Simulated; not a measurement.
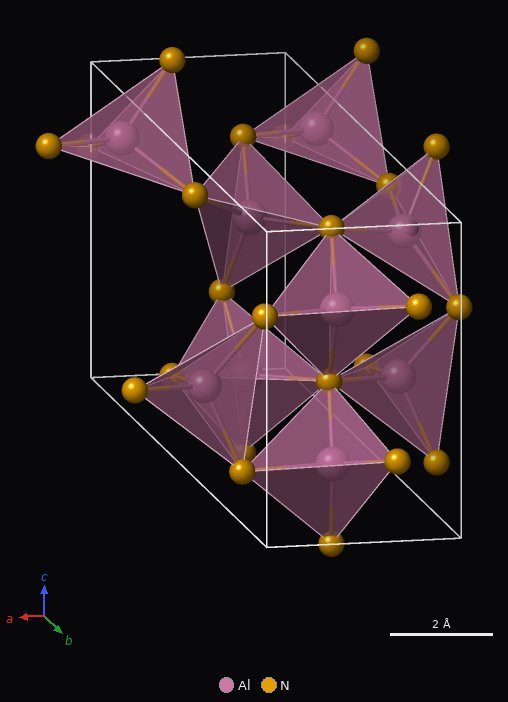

**Figure 1.** The input geometry (polyhedral view of the cell of the calculation, seen at an oblique angle; polyhedra are completed across the faces of the cell).

Run report: Al$_{7}$N$_{8}$, geometry relaxation (part 1 of 2)

- system: Al$_{7}$N$_{8}$ (defect cell, 15 atoms in the cell)
- method: DFT PBE, scalar-relativistic, plane waves, PAW, spin-polarised

The structure derives from an entry of the Crystallography Open Database. Figures and captions count atoms from 1; the log counts them from 0 in places.

Input file:
```yaml
crystal:
  lattice:
    - [0.0, 0.0, 5.0179604226]
    - [-3.1302455678, 5.4217443637, 0.0]
    - [-3.1302455678, -5.4217443637, 0.0]
  atoms:
    - { symbol: Al, position: [1.0002061949, 0.6444757398, 0.3214719167] }
    - { symbol: Al, position: [1.0002395068, 0.1772384968, 0.8542860056] }
    - { symbol: Al, position: [1.0142368794, 0.6914753219, 0.8072078313] }
    - { symbol: Al, position: [0.4959450047, 0.8191390177, 0.1522771369] }
    - { symbol: Al, position: [0.5006867714, 0.3279841983, 0.1706849952] }
    - { symbol: Al, position: [0.4955663724, 0.8435085528, 0.6551775553] }
    - { symbol: Al, position: [0.4959328419, 0.3464100319, 0.6795797911] }
    - { symbol: "N", position: [0.4687532515, 0.1574220994, 0.3412833687], spin: 0.75 }
    - { symbol: "N", position: [0.372917805, 0.6617656843, 0.3264793021] }
    - { symbol: "N", position: [0.3729468729, 0.1722159632, 0.8369411333] }
    - { symbol: "N", position: [0.3760891141, 0.6784909278, 0.8201794135] }
    - { symbol: "N", position: [0.8508135794, 0.6960690751, 0.0721699057], spin: 0.75 }
    - { symbol: "N", position: [0.8732625948, 0.3230535948, 0.1756900431], spin: 0.75 }
    - { symbol: "N", position: [0.874683972, 0.8509892476, 0.647736497] }
    - { symbol: "N", position: [0.8507787678, 0.4265727256, 0.8027489206], spin: 0.75 }
  host:
    lattice:
      - [3.1302455678, 0.0, 0.0]
      - [-1.5651227839, 2.7108721818, 0.0]
      - [0.0, 0.0, 5.0179604226]
    atoms:
      - { symbol: Al, position: [0.3333333333, 0.6666666667, -0.0007713538] }
      - { symbol: Al, position: [0.6666666667, 0.3333333333, 0.4992286462] }
      - { symbol: "N", position: [0.3333333333, 0.6666666667, 0.3807713538] }
      - { symbol: "N", position: [0.6666666667, 0.3333333333, 0.8807713538] }
basis:
  ecutwfc: 420
  xc_grid: 2
kpoints:
  mp_grid: { grid: [2, 2, 2], shift: [0.0, 0.0, 0.0] }
hamiltonian:
  xc: pbe
scf:
  occupations: { method: gaussian, width: 0.01 }
output:
  forces: true
  stress: false
  eigenvalues: true
  populations: true
  charged_corrections:
    defect_position: [0.99922865, 0.16666667, 0.33333333]
    epsilon: [[8.2949, 0.0, 0.0], [0.0, 8.2949, 0.0], [0.0, 0.0, 9.8373]]
  write_density: true
  write_potential: true
  elf: true
  volumetric_format: npy
magnetization:
  spin_polarized: true
relax:
  adjacent_minimum: "off"
  f_tol: 0.025
  max_steps: 45
```

Machine: 2 threads of Intel Xeon @ 2.70GHz, 189 GiB of memory available, shared host.

Launch command:
```bash
dft run input.yaml --threads 2 --pin off --max-ram 5120MiB --backend cpu --events-out ev --progress --plain --runs-dir out
```

Log:
```
Engine: dft, x86_64-unknown-linux-gnu
Pseudopotentials: kind: paw
Pseudopotential: Al, paw, valence charge 3, recommended cutoff 420 eV (normal), Al.paw
Pseudopotential: N, paw, valence charge 5, recommended cutoff 420 eV (normal), N.paw
Functional definition: PBE
  parameter kappa = 0.804
  parameter beta = 0.06672455060314922
  exchange = pbe_x(kappa = kappa, mu = beta*pi^2/3)
  correlation = pbe_c(beta = beta)
Crystal: 15 atoms, lattice volume = 170.324 Å³
Basis set: ecut = 420 eV, 3365 PW (Γ), exchange–correlation on 72×90×90 points (8 copies of the dense FFT grid, shifted against one another)
Bands: 47, of which v1, the nominal top of the filled ones, is band 31 counted from 1 (30 counted from 0)
Symmetry: 1 space group operations
Space group: P1 (ITA 1), of the structure as read, at distance tolerance 5.5e-5 Å
Magnetic group: BNS 1.1 (UNI 1), of the structure as read, at distance tolerance 5.5e-5 Å
k-points: 8
Non-local potential: Al, projectors of the file, l = 0: 2, l = 1: 2, l = 2: 1
Non-local potential: N, projectors of the file, l = 0: 2, l = 1: 2, l = 2: 1
PAW form: soft (Blöchl's): semilocal exchange-correlation on the pseudo side does not see the compensation charge
PAW one-centre angular grid: Al, 110 points (default); XC on 64 Gauss nodes
PAW one-centre angular grid: N, 110 points (default); XC on 64 Gauss nodes
Initial density: superposition of atomic densities (chi_scale 0.1, normalization cell, long waves kept (reshape's long-wave potential 0.06 eV rms))
Starting moments: Σ|m| = 3 μB on 4 of 15 sites
Initial wavefunctions: pseudopotential atomic-orbital guess
Functional: x = pbe(κ = 0.804, μ = 0.2195149727645171), c = pbe(β = 0.06672455060314922)
SCF iter   1: F=—  HF=-6857.959058 eV  |F-HF|=—  |Δ(HF+E_count)|=         —  Δρ=7.56e-2 (↑6.25e-2 ↓7.56e-2)  dr2=3.49e1  dr2_m=6.45e-1  M=1.000 μB ∫|m|=1.323 μB  β_m=0.30  ethr=3.10e-3  ⟨swp⟩=6.6  Hψ=3462  notcnv=0  defer=24
preconditioner: auto → Resta (q_TF=auto, 2.299 Å⁻¹)  ε∞=3.6  [insulator: Δε(μ)=0.378 eV  Ē_g=13.880 eV  σ=0.010 eV  W_gap=1.00  n_scr=26 (ndim 8)  ℏωp=22.2 eV  f_vac=0.000  D(μ)=0.00/eV (n_scr^D=0)  ε∞_Penn≈3.6]
spin=Collinear: Resta preconditioning applied to the charge; magnetization (m = ρ↑ − ρ↓) channel mixes plain (no charge-response kernel on spin).
SCF iter   2: F=—  HF=-6850.306375 eV  |F-HF|=—  |Δ(HF+E_count)|=    7.65e0  Δρ=4.08e-2 (↑3.15e-2 ↓4.08e-2)  dr2=8.64e0  dr2_m=3.53e-1  M=1.000 μB ∫|m|=1.255 μB  β_m=0.30  ethr=3.10e-3  ⟨swp⟩=3.0  Hψ=1564  notcnv=0  defer=141
SCF iter   3: F=—  HF=-6848.182147 eV  |F-HF|=—  |Δ(HF+E_count)|=    2.12e0  Δρ=2.04e-2 (↑1.98e-2 ↓2.04e-2)  dr2=1.07e0  dr2_m=1.93e-1  M=1.000 μB ∫|m|=1.201 μB  β_m=0.30  ethr=3.10e-3  ⟨swp⟩=3.0  Hψ=1290  notcnv=0  defer=141
SCF iter   4: F=—  HF=-6848.067411 eV  |F-HF|=—  |Δ(HF+E_count)|=   1.15e-1  Δρ=1.00e-2 (↑1.00e-2 ↓8.24e-3)  dr2=1.01e-1  dr2_m=1.03e-1  M=1.000 μB ∫|m|=1.168 μB  β_m=0.30  ethr=1.75e-3  ⟨swp⟩=2.2  Hψ=1005  notcnv=0  defer=142
SCF iter   5: F=—  HF=-6848.104738 eV  |F-HF|=—  |Δ(HF+E_count)|=   3.73e-2  Δρ=7.01e-3 (↑7.01e-3 ↓5.82e-3)  dr2=1.92e-2  dr2_m=5.95e-2  M=1.000 μB ∫|m|=1.145 μB  β_m=0.30  ethr=1.65e-4  ⟨swp⟩=2.9  Hψ=1084  notcnv=0  defer=142
SCF iter   6: F=—  HF=-6848.129431 eV  |F-HF|=—  |Δ(HF+E_count)|=   2.47e-2  Δρ=4.93e-3 (↑4.93e-3 ↓4.73e-3)  dr2=6.62e-3  dr2_m=3.41e-2  M=1.000 μB ∫|m|=1.129 μB  β_m=0.30  ethr=3.15e-5  ⟨swp⟩=2.8  Hψ=1117  notcnv=0  defer=142
SCF iter   7: F=—  HF=-6848.142253 eV  |F-HF|=—  |Δ(HF+E_count)|=   1.28e-2  Δρ=3.68e-3 (↑3.43e-3 ↓3.68e-3)  dr2=1.90e-3  dr2_m=1.93e-2  M=1.000 μB ∫|m|=1.117 μB  β_m=0.30  ethr=1.09e-5  ⟨swp⟩=3.1  Hψ=1288  notcnv=0  defer=142
Mixer restart at iter 7: flushing history
spin-set hold released at iteration 7 (site moments contracting): the magnetisation degrees of freedom join the quasi-Newton model from the next iteration; the mixer history was flushed
SCF iter   8: F=—  HF=-6848.148624 eV  |F-HF|=—  |Δ(HF+E_count)|=   6.37e-3  Δρ=2.79e-3 (↑2.62e-3 ↓2.79e-3)  dr2=1.34e-3  dr2_m=1.12e-2  M=1.000 μB ∫|m|=1.108 μB  β_m=0.65  ethr=3.12e-6  ⟨swp⟩=2.0  Hψ=1179  notcnv=0  defer=142
SCF iter   9: F=—  HF=-6848.158005 eV  |F-HF|=—  |Δ(HF+E_count)|=   9.38e-3  Δρ=7.47e-4 (↑4.30e-4 ↓7.47e-4)  dr2=2.70e-3  dr2_m=9.77e-5  M=1.000 μB ∫|m|=1.083 μB  β_m=0.52  ethr=2.20e-6  ⟨swp⟩=3.0  Hψ=1395  notcnv=0  defer=142
SCF iter  10: F=—  HF=-6848.157727 eV  |F-HF|=—  |Δ(HF+E_count)|=   2.79e-4  Δρ=2.93e-4 (↑1.38e-4 ↓2.93e-4)  dr2=2.38e-4  dr2_m=5.22e-5  M=1.000 μB ∫|m|=1.083 μB  β_m=0.65  ethr=2.20e-6  ⟨swp⟩=2.0  Hψ=1133  notcnv=0  defer=142
SCF iter  11: F=—  HF=-6848.157813 eV  |F-HF|=—  |Δ(HF+E_count)|=   8.66e-5  Δρ=8.75e-5 (↑7.63e-5 ↓8.75e-5)  dr2=3.87e-5  dr2_m=5.64e-6  M=1.000 μB ∫|m|=1.081 μB  β_m=0.75  ethr=3.90e-7  ⟨swp⟩=2.2  Hψ=1013  notcnv=0  defer=142
SCF iter  12: F=-6848.157841 eV  HF=-6848.157839 eV  |F-HF|=2.13e-6  |Δ(HF+E_count)|=   2.58e-5  Δρ=2.01e-5 (↑2.01e-5 ↓2.01e-5)  dr2=3.52e-6  dr2_m=1.05e-7  M=1.000 μB ∫|m|=1.080 μB  ethr=2.56e-8  ⟨swp⟩=21.7  Hψ=7089  notcnv=0
SCF 1 converged in 12 iterations: F = -6848.157841 eV  dr2 = 3.52e-6
  greatest PAW one-centre occupation: 0.808 electrons in one spin orbital (limit 2), on the N atom at site 12 (counted from 0), in its partial waves of l = 0
relax step   1: F+E_penalty+E_count = -6848.15784110 eV  Δ(F+E_penalty+E_count) = +0.000e0 eV  max|allowed force component| = 5.577e-3 eV/Å  Δτ_max = 0.0000 Å  (12 SCF iters, dr2 threshold 1.56e-5 eV, accepted)
Initial density: handed on by an earlier stage of this run
Starting moments: Σ|m| = 3 μB on 4 of 15 sites; this step starts from the density that it was given
Initial wavefunctions: those handed on with the density
iter 1 solved again at ethr=5.77e-9 eV; its pass at ethr=3.10e-3 eV (dr2=3.52e-6 eV) is discarded
SCF iter   1: F=—  HF=-6848.157839 eV  |F-HF|=—  |Δ(HF+E_count)|=         —  Δρ=2.01e-5 (↑2.01e-5 ↓2.01e-5)  dr2=3.52e-6  dr2_m=1.05e-7  M=1.000 μB ∫|m|=1.080 μB  β_m=0.30  ethr=5.77e-9  ⟨swp⟩=1.0  Hψ=1888  notcnv=0
preconditioner: auto → Resta (q_TF=auto, 2.299 Å⁻¹)  ε∞=4.0  [insulator: Δε(μ)=0.597 eV  Ē_g=12.844 eV  σ=0.010 eV  W_gap=1.00  n_scr=26 (ndim 8)  ℏωp=22.2 eV  f_vac=0.016  D(μ)=0.00/eV (n_scr^D=0)  ε∞_Penn≈4.0]
spin=Collinear: Resta preconditioning applied to the charge; magnetization (m = ρ↑ − ρ↓) channel mixes plain (no charge-response kernel on spin).
SCF iter   2: F=—  HF=-6848.157840 eV  |F-HF|=—  |Δ(HF+E_count)|=   8.22e-7  Δρ=1.30e-5 (↑1.27e-5 ↓1.30e-5)  dr2=1.76e-6  dr2_m=6.25e-8  M=1.000 μB ∫|m|=1.080 μB  β_m=0.56  ethr=5.77e-9  ⟨swp⟩=1.2  Hψ=611  notcnv=0
SCF iter   3: F=—  HF=-6848.157842 eV  |F-HF|=—  |Δ(HF+E_count)|=   2.03e-6  Δρ=7.04e-6 (↑5.26e-6 ↓7.04e-6)  dr2=5.21e-7  dr2_m=1.31e-8  M=1.000 μB ∫|m|=1.080 μB  β_m=0.72  ethr=2.88e-9  ⟨swp⟩=2.0  Hψ=914  notcnv=0
SCF iter   4: F=—  HF=-6848.157843 eV  |F-HF|=—  |Δ(HF+E_count)|=   8.70e-7  Δρ=1.21e-5 (↑4.53e-6 ↓1.21e-5)  dr2=6.24e-7  dr2_m=3.09e-8  M=1.000 μB ∫|m|=1.080 μB  β_m=0.53  ethr=8.54e-10  ⟨swp⟩=2.0  Hψ=1020  notcnv=0
iter 5 did not close the SCF: its close was put off for a magnetic moment that had not settled (scf_convergence_deferred on its scf_iter line)
SCF iter   5: F=-6848.157843 eV  HF=-6848.157843 eV  |F-HF|=4.19e-9  |Δ(HF+E_count)|=   3.97e-8  Δρ=1.36e-6 (↑1.19e-6 ↓1.36e-6)  dr2=4.32e-9  dr2_m=1.41e-9  M=1.000 μB ∫|m|=1.080 μB  β_m=0.76  ethr=1.64e-10  ⟨swp⟩=9.4  Hψ=4542  notcnv=0
SCF iter   6: F=-6848.157843 eV  HF=-6848.157843 eV  |F-HF|=4.18e-10  |Δ(HF+E_count)|=   5.39e-9  Δρ=4.26e-7 (↑4.13e-7 ↓4.26e-7)  dr2=9.95e-10  dr2_m=7.87e-11  M=1.000 μB ∫|m|=1.080 μB  ethr=7.07e-12  ⟨swp⟩=5.0  Hψ=3713  notcnv=0
SCF 2 converged in 6 iterations: F = -6848.157843 eV  dr2 = 9.95e-10
relax step   2: F+E_penalty+E_count = -6848.15784265 eV  Δ(F+E_penalty+E_count) = -1.556e-6 eV  max|allowed force component| = 5.535e-3 eV/Å  Δτ_max = 0.0000 Å  (6 SCF iters, accepted)
```

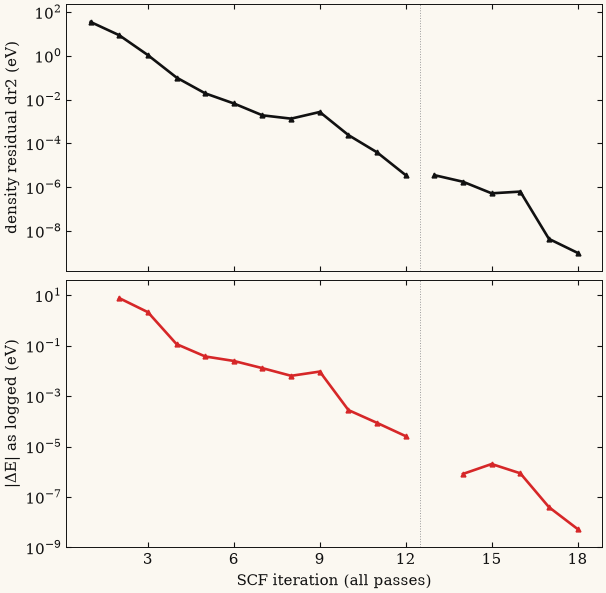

**Figure 2.** Convergence of the self-consistent field: density residual dr2 and size of the energy change against the SCF iteration. The dotted lines part the SCF passes of the relaxation: geometry steps, rejected trials and re-solves on a re-selected basis. The passes take 12 and 6 iterations.

```
SCF converged after 6 iterations
Magnetization: 1.0000 μB (31.0000 up, 30.0000 down)
Absolute magnetization: 1.0822 μB (∫|ρ↑−ρ↓|, with the PAW one-centre terms)
Spin contamination: 0.0056 ħ² per cell (⟨S²⟩ above its minimum at these occupations)
Per-site moments (μB) at R_I (Å): [(0.0026890546806534648, 0.7663397591977904), (0.00268646249813974, 0.7663199331045504), (0.001447824202456497, 0.7512472234941485), (-3.8496214846470874e-5, 0.760383020919399), (-0.0017623812343014653, 0.765852808728998), (0.00018298936651323387, 0.7784090624238771), (-3.86285092479774e-5, 0.7604064964243396), (0.2687407860035283, 0.760383020919399), (0.005818653729654314, 0.7725045841024344), (0.005805947759950997, 0.7725023573848789), (0.002771583842935254, 0.7512472234941485), (0.024623518478368998, 0.6958642583360357), (0.37043388104029984, 0.7663199331045504), (0.0020762089066871537, 0.769663470941776), (0.024706008651965466, 0.6958642583360357)]
Free energy (F): -6848.157843 eV
Harris-Foulkes:  -6848.157843 eV  (|F-HF|=4.18e-10)
Internal energy: -6848.157843 eV  (E = F + TS)
E sigma→0 (E₀):  -6848.157843 eV
Fermi energy:    6.524007 eV
--- Per-component energies (eV) ---
  E_band       = 31.118474
  E_kinetic    = 1239.147631
  E_local      = -2111.321012  (includes V_loc(G=0)·N_el)
  E_nonlocal   = 435.974186
  E_hartree    = 737.676875
  E_xc         = -769.176545
  E_vxc        = -826.825173  (∫ρ·V_xc dr)
  E_paw        = -4292.804355  (= ΣΔE_a)
  E_vpaw       = -181.212120  (= ΣTr[D̂ρ^β])
  E_aug_tail   = 0.000768  (compensation charges beyond the density's cutoff)
  E_ewald      = -2087.655391
  E_smearing   = -0.000000  (= −TS)
  E_closure    = -0.000000  (closes the sum)
  Σ components = -6848.157843   (vs F -6848.157843, Δ=0.00e0)
```

Run time: the PBE relaxation behind this (15 atoms in its input) needed 11 s (wall time) on 2 threads of Intel Xeon at 2.7 GHz. The machine was shared with other jobs. The program was a development build.
